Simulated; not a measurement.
# Single-point calculation of N$_{2}$

System: N$_{2}$.
Method: RKS wB97M-V/def2-TZVPPD.

The geometry is one partner of a complex, in the basis of both. The input adds 5 ghost centres (basis functions without nuclei or electrons, not drawn) at the places of a partner molecule, so the energy is that in the basis of the pair. The geometry comes from this level: PBE0-D4/def2-TZVP.

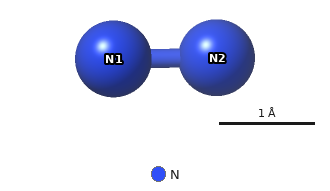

The structure as given in the input (ball-and-stick view, seen on its broad side; atoms are numbered from 1 in the order of the input). Bond lengths as drawn: N–N 1.09 Å.

## Summary

- outcome: converged
- total energy: −2981.0790 eV
- SCF solution under orbital rotations: stable
- hardware: 4 threads of Arm Neoverse V1, 23 GiB of memory available, shared host
- wall time: 3.9 s (CPU time 12 s)
- peak memory: 0.43 GiB

## Input
```yaml
crystal:
  periodic: [false, false, false]
  atoms:
    - {symbol: N, position_ang: [0.675650, -0.005154, -3.212929]}
    - {symbol: N, position_ang: [-0.111722, -0.101072, -2.466425]}
basis:
  gaussian:
    orbitals: "def2-TZVPPD.json"
    ghost_atoms:
      - {symbol: C, position_ang: [-0.254829, 0.006621, 1.171474]}
      - {symbol: Cl, position_ang: [1.456627, 0.182231, 0.739785]}
      - {symbol: H, position_ang: [-0.829289, -0.128520, 0.258251]}
      - {symbol: H, position_ang: [-0.574980, 0.906620, 1.691030]}
      - {symbol: H, position_ang: [-0.361457, -0.860626, 1.818712]}
hamiltonian: {xc: {name: wB97M-V}}
```

Command:
```bash
dft run in.yaml --threads 4 --pin off --events-out ev --progress --plain --max-ram 9574MiB
```

## Output
```
Functional definition: wB97M-V
  name "wB97M-V"
  cite "Mardirossian & Head-Gordon, J. Chem. Phys. 144, 214110 (2016) doi:10.1063/1.4952647"
  cite "Becke, J. Chem. Phys. 107, 8554 (1997) doi:10.1063/1.475007"
  cite "Vydrov & Van Voorhis, J. Chem. Phys. 133, 244103 (2010) doi:10.1063/1.3521275"
  # Of w^i u^j: cxij and so on, Table III.
  parameter omega = 0.3/bohr
  parameter cx = 0.15
  parameter cx01 = 1.007
  parameter cx10 = 0.259
  parameter css00 = 0.443
  parameter css04 = -1.437
  parameter css10 = -4.535
  parameter css20 = -3.390
  parameter css43 = 4.278
  parameter cos00 = 1.000
  parameter cos10 = 1.358
  parameter cos20 = 2.924
  parameter cos21 = -8.812
  parameter cos60 = -1.390
  parameter cos61 = 9.142
  parameter b = 6.0
  parameter c = 0.01
  gx(w, u) = 1 - cx + cx01*u + cx10*w
  gss(w, u) = css00 + css04*u^4 + css10*w + css20*w^2 + css43*w^4*u^3
  gos(w, u) = cos00 + cos10*w + (cos20 + cos21*u)*w^2 + (cos60 + cos61*u)*w^6
  exchange = spin_sum(e_x_unif_sr(omega)*gx(b97_w, b97_u_x)) + cx*exact_x_sr(omega) + exact_x_lr(omega)
  correlation = spin_sum(e_c_pw_mod_same_spin*gss(b97_w, b97_u_same))
      + integral(e_c_pw_mod_opposite_spin*gos(b97_w_opposite, b97_u_opposite)) + vv10(b, c)
993 factors; their error is unknown
253 factors; integrals over basis functions are off by at most 4.0e-5 eV
mean field evaluation 1: about -2980.6040 eV, gradient 1.6e1 eV
mean field evaluation 2: about -2980.9954 eV, gradient 6.7e0 eV
mean field evaluation 4: about -2981.0722 eV, gradient 8.9e-2 eV
mean field evaluation 8: about -2981.0789 eV, gradient 2.2e-3 eV
mean field -2981.07891965 eV, -109.5526296494 hartree, gradient 1.8e-5 eV, S^2 0.000000; 0 other end points of the search recorded, 0 dependent functions left out
reference -2981.07895587 eV, -109.5526309802 hartree; 7, 7 occupied and 206, 206 virtual orbitals, 993 factors
Total energy: -2981.07895587 eV, -109.5526309802 hartree
```
